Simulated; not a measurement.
## Single-point calculation of HfN

- system: HfN (F-43m, 4 atoms in the cell)
- method: DFT r2SCAN, scalar-relativistic, plane waves, PAW, no spin polarisation

The structure derives from a Materials Project entry. It belongs to a series of runs on one base structure; here: the relaxed cell repeated 2 times.

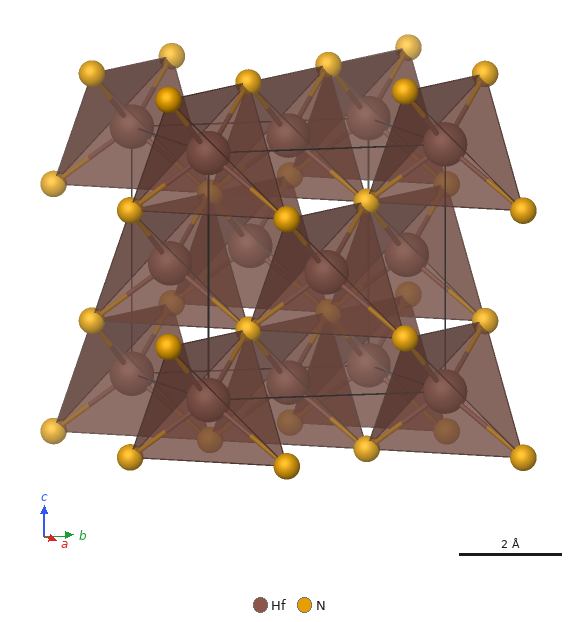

Figure 1. The input geometry (polyhedral view of the cell 2 times as large as that of the calculation, set on its symmetry axes, seen slightly off an axis; polyhedra are completed across the faces of the cell).

**The input**
```yaml
crystal:
  lattice:
    - [0.0, -2.4458088214, -2.4458088214]
    - [0.0, 2.4458088214, -2.4458088214]
    - [4.8916176429, 0.0, 0.0]
  atoms:
    - { symbol: Hf, position: [0.5, 0.5, 0.5] }
    - { symbol: Hf, position: [0.0, 0.0, 0.0] }
    - { symbol: "N", position: [0.0, 0.5, 0.25] }
    - { symbol: "N", position: [0.5, 0.0, 0.75] }
basis:
  ecutwfc: 500
kpoints:
  mp_grid: { grid: [10, 10, 8] }
hamiltonian:
  xc: r2scan
scf:
  occupations: { method: gaussian, width: 0.15 }
output:
  forces: true
  stress: true
  eigenvalues: true
```

Run on 1 thread of Arm Neoverse V2, 24 GiB of memory available, shared host.

Command:
```bash
dft run input.yaml --threads 1 --pin off --max-ram 2560MiB --backend cpu --events-out ev --progress --plain --runs-dir out
```

**What the program printed**
```
Engine: dft, aarch64-unknown-linux-gnu
Pseudopotentials: kind: paw
Pseudopotential: Hf, paw, valence charge 26, recommended cutoff 500 eV (meta_gga), Hf.paw
Pseudopotential: N, paw, valence charge 5, recommended cutoff 500 eV (meta_gga), N.paw
Functional definition: r2SCAN
  parameter k0 = 0.174
  parameter k1 = 0.065
  parameter a1 = 4.9479
  exchange = r2scan_x(k0 = k0, k1 = k1, a1 = a1)
  correlation = r2scan_c
Crystal: 4 atoms, lattice volume = 58.523 Å³
Basis set: ecut = 500 eV, 1465 PW (Γ), exchange–correlation on 108×108×144 points (64 copies of the dense FFT grid, shifted against one another)
Bands: 38, of which v1, the nominal top of the filled ones, is band 31 counted from 1 (30 counted from 0)
Symmetry: 16 space group operations
Space group: F-43m (ITA 216), of the structure as read, at distance tolerance 3.9e-5 Å
k-points: 105 of 800 (time reversal used)
Non-local potential: Hf, projectors of the file, l = 0: 3, l = 1: 2, l = 2: 2, l = 3: 3
Non-local potential: N, projectors of the file, l = 0: 2, l = 1: 2, l = 2: 1
PAW form: soft (Blöchl's): semilocal exchange-correlation on the pseudo side does not see the compensation charge
PAW frozen core: Hf, regenerated for the run's functional (the file was generated under x = pbe(κ = 0.804, μ = 0.2195149727645171), c = pbe(β = 0.06672455060314922))
PAW frozen core: N, regenerated for the run's functional (the file was generated under x = pbe(κ = 0.804, μ = 0.2195149727645171), c = pbe(β = 0.06672455060314922))
PAW one-centre angular grid: Hf, 974 points (default); XC on 160 Gauss nodes
PAW one-centre angular grid: N, 302 points (default); XC on 160 Gauss nodes
Initial density: superposition of atomic densities (neutral atoms: chi_scale 0, normalization atom), corrected by the library's trained network
Initial wavefunctions: pseudopotential atomic-orbital guess
Functional: x = r2scan, c = r2scan; τ floored in thin density (d = 2e-4 eV/Å³)
SCF iter   1: F=—  HF=-32242.259016 eV  |F-HF|=—  |Δ(HF+E_count)|=         —  Δρ=9.58e-3  dr2=3.25e-2  dr2_τ=2.41e-1  ethr=1.77e-3  ⟨swp⟩=4.2  Hψ=12351  notcnv=0
preconditioner: auto → Kerker (q_TF=auto, 2.755 Å⁻¹)  [metal: Δε(μ)=0.048 eV  Ē_g=18.673 eV  σ=0.150 eV  W_gap=0.18  n_scr=20 (ndim 8)  ℏωp=37.0 eV  f_vac=0.004  D(μ)=1.19/eV (n_scr^D=6)]
SCF iter   2: F=—  HF=-32242.300756 eV  |F-HF|=—  |Δ(HF+E_count)|=   4.17e-2  Δρ=4.66e-3  dr2=1.02e-2  dr2_τ=2.30e-3  ethr=5.24e-5  ⟨swp⟩=2.0  Hψ=8636  notcnv=0  defer=209
SCF iter   3: F=—  HF=-32242.299686 eV  |F-HF|=—  |Δ(HF+E_count)|=   1.07e-3  Δρ=3.67e-3  dr2=5.68e-3  dr2_τ=2.93e-4  ethr=1.65e-5  ⟨swp⟩=2.1  Hψ=5519  notcnv=0  defer=209
SCF iter   4: F=—  HF=-32242.301278 eV  |F-HF|=—  |Δ(HF+E_count)|=   1.59e-3  Δρ=1.02e-3  dr2=5.81e-4  dr2_τ=8.83e-5  ethr=9.16e-6  ⟨swp⟩=2.0  Hψ=6207  notcnv=0  defer=209
SCF iter   5: F=—  HF=-32242.301269 eV  |F-HF|=—  |Δ(HF+E_count)|=   9.32e-6  Δρ=4.19e-4  dr2=1.08e-4  dr2_τ=3.98e-6  ethr=9.37e-7  ⟨swp⟩=2.0  Hψ=6102  notcnv=0  defer=209
SCF iter   6: F=—  HF=-32242.301282 eV  |F-HF|=—  |Δ(HF+E_count)|=   1.29e-5  Δρ=1.62e-4  dr2=1.77e-5  dr2_τ=1.25e-6  ethr=1.73e-7  ⟨swp⟩=3.0  Hψ=6937  notcnv=0  defer=209
SCF iter   7: F=—  HF=-32242.301278 eV  |F-HF|=—  |Δ(HF+E_count)|=   3.18e-6  Δρ=2.81e-5  dr2=4.92e-7  dr2_τ=1.86e-8  ethr=2.85e-8  ⟨swp⟩=2.0  Hψ=6199  notcnv=0  defer=209
SCF iter   8: F=-32242.301278 eV  HF=-32242.301279 eV  |F-HF|=4.25e-8  |Δ(HF+E_count)|=   1.64e-7  Δρ=9.95e-6  dr2=7.83e-8  dr2_τ=3.47e-9  ethr=1.61e-10  ⟨swp⟩=9.2  Hψ=17957  notcnv=0
SCF 1 converged in 8 iterations: F = -32242.301278 eV  dr2 = 7.83e-8
  greatest PAW one-centre occupation: 0.998 electrons in one spin orbital (limit 2), on the Hf atom at site 1 (counted from 0), in its partial waves of l = 3
```

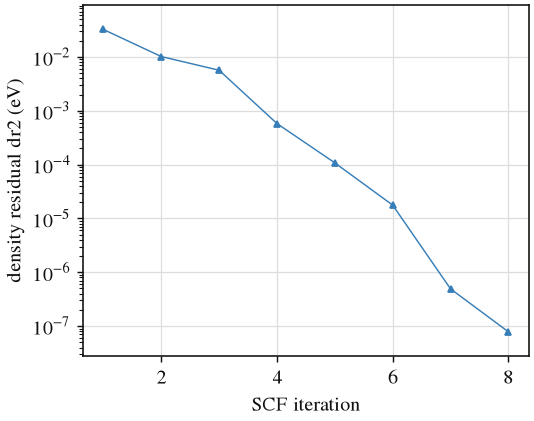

Figure 2. Convergence of the self-consistent field: density residual dr2 against the SCF iteration. The residual falls at every step.

```
SCF converged after 8 iterations
Free energy (F): -32242.301278 eV
Harris-Foulkes:  -32242.301279 eV  (|F-HF|=4.25e-8)
Internal energy: -32242.287815 eV  (E = F + TS)
E sigma→0 (E₀):  -32242.294547 eV
Entropy (-TS):   -0.013463 eV (-3.366 meV/atom)
Fermi energy:    18.115800 eV
--- Per-component energies (eV) ---
  E_band       = -14.123180
  E_kinetic    = 1110.184417
  E_local      = -11243.732391  (includes V_loc(G=0)·N_el)
  E_nonlocal   = -2405.407812
  E_hartree    = 5220.185874
  E_xc         = -686.837652
  E_vxc        = -756.840846  (∫ρ·V_xc dr)
  E_paw        = -14162.342106  (= ΣΔE_a)
  E_vpaw       = 2802.670778  (= ΣTr[D̂ρ^β])
  E_aug_tail   = 0.000030  (compensation charges beyond the density's cutoff)
  E_vtau       = 38.637743  (kinetic-family band-sum trace: ∫τ·v_τ [+ j·A + Jᵃ·Aᵃ] dr)
  E_ewald      = -10074.922090
  E_core_change = 0.583914  (= ΣΔE_core)
  E_smearing   = -0.013463  (= −TS)
  E_closure    = -0.000000  (closes the sum)
  Σ components = -32242.301278   (vs F -32242.301278, Δ=0.00e0)
--- Forces (eV/Å), atoms counted from 1 ---
  atom   1  Hf    -0.00000000    -0.00000000    -0.00000000
  atom   2  Hf    -0.00000000    -0.00000000    -0.00000000
  atom   3  N     -0.00000000    -0.00000000    -0.00000000
  atom   4  N     -0.00000000    -0.00000000     0.00000000
  max |Σ_I F_I| component: 2.78e-16 eV/Å
--- Stress (GPa, compression-positive) ---
       -0.259432       0.000000       0.000000
        0.000000       0.208416      -0.000000
        0.000000       0.000000       0.208416
  P = ⅓ Tr σ = 0.0525 GPa (0.525 kbar)
--- Band table (eV; the first three rows and the last of 105) ---
  k-point 0: bands = ["-46.2732", "-46.2415", "-14.6943", "-14.3463", "-14.3463", "-14.1752", "-14.1739", "-14.1739", "0.6522", "2.1515", "5.3156", "5.3161", "5.3161", "5.3367", "5.3407", "5.3407", "5.3460", "5.3597", "5.3597", "5.3872", "5.3872", "5.3873", "5.4228", "5.4522", "10.8588", "12.2240", "12.2240", "12.2248", "14.1444", "14.1444", "16.8092", "17.4655", "20.5572", "20.5573", "20.5916", "22.4463", "22.9893", "22.9893"]
  k-point 1: bands = ["-46.2720", "-46.2427", "-14.6761", "-14.3398", "-14.3398", "-14.1968", "-14.1806", "-14.1806", "0.7151", "2.1018", "5.3158", "5.3174", "5.3174", "5.3346", "5.3409", "5.3409", "5.3476", "5.3596", "5.3596", "5.3857", "5.3857", "5.3857", "5.4296", "5.4547", "10.8547", "12.0763", "12.2795", "12.2795", "14.0436", "14.0436", "16.8395", "17.7615", "20.3030", "20.6157", "20.8143", "22.3551", "23.1622", "23.1623"]
  k-point 2: bands = ["-46.2686", "-46.2461", "-14.6238", "-14.3213", "-14.3213", "-14.2573", "-14.1994", "-14.1994", "0.8925", "1.9565", "5.3167", "5.3211", "5.3211", "5.3301", "5.3403", "5.3403", "5.3519", "5.3603", "5.3603", "5.3811", "5.3815", "5.3815", "5.4453", "5.4608", "10.8601", "11.7329", "12.4430", "12.4430", "13.7752", "13.7752", "16.9949", "18.5061", "19.6985", "20.7863", "21.3028", "22.1072", "23.6239", "23.6239"]
  k-point 104: bands = ["-46.2414", "-46.2414", "-14.5962", "-14.5962", "-14.4479", "-14.4479", "-14.3512", "-14.3512", "2.1674", "2.1674", "5.3112", "5.3112", "5.3350", "5.3350", "5.3521", "5.3521", "5.3546", "5.3546", "5.3562", "5.3562", "5.3664", "5.3664", "5.4281", "5.4281", "12.0958", "12.0958", "12.7084", "12.7084", "14.1844", "14.1844", "16.6598", "16.6598", "19.6709", "19.6709", "22.0265", "22.0265", "23.3951", "23.3951"]
```

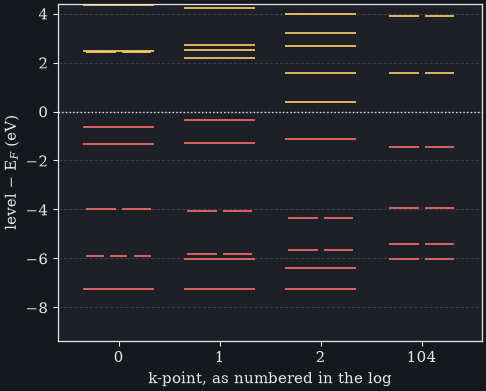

Figure 3. Kohn–Sham levels near the Fermi level (dotted) at the few k-points that the log prints; levels within 0.02 eV of each other stand side by side. The system is metallic on the full mesh.

**Summary**

| quantity | value |
| --- | --- |
| outcome | converged |
| space group (tolerance 0.01 Å) | F-43m (216) |
| electrons treated | 62 |
| free energy | −32242.3013 eV |
| Fermi energy | 18.116 eV |
| gap on the k-point mesh | none (metallic) |
| pressure | 0.05 GPa |
| largest force (length of the vector) | under 0.001 eV/Å |
| wall time | 45 s |
| peak memory | 0.53 GiB |

**Notes**

Spin–orbit coupling is left out, which matters for Hf.
